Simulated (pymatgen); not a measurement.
# NaCa₃RuO₆: X-ray and neutron lines compared

NaCa₃RuO₆ in the trigonal space group R3̄c; a = 9.317 Å and c = 11.277 Å (computed by DFT). Both patterns were computed from this one structure by kinematic theory, for Cu Kα₁ radiation (1.5406 Å) and neutrons of 1.5402 Å (nuclear scattering alone). The axis Q = 4π sin θ/λ doesn’t depend on the wavelength, so lines of the same planes stand at the same place.

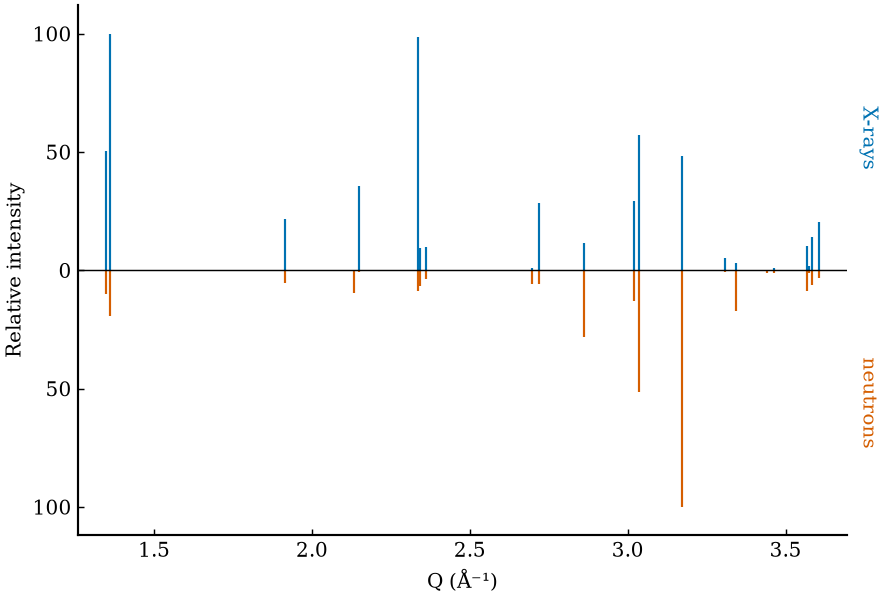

In the range that both cover, (012) (d = 4.622 Å) is the strongest line with X-rays and (223) (d = 1.980 Å) with neutrons. (223) goes from 48 % with X-rays to 100 % with neutrons. (300) goes from 98 % with X-rays to 9 % with neutrons. X-rays scatter from electrons, so Ru with 44 of them outweighs O with 8, and the atoms' scattering falls off towards high Q. Neutrons scatter from nuclei, without such a fall-off, and with scattering lengths that have nothing to do with the number of electrons: 7.0 fm for Ru, 4.7 fm for Ca, 3.6 fm for Na and 5.8 fm for O. Both patterns are scaled to their strongest line in the range shown, and some weak lines are left out. The structure is taken as given: this run doesn't tell whether it is the form that the compound takes at room conditions.

Run times and hardware (pymatgen, NaCa3RuO6), all on 1 thread of AMD EPYC 9R45 (Zen 5), shared host:

| run | wall time |
| --- | --- |
| X-ray powder pattern | 1.2 s |
| neutron powder pattern | 1.2 s |
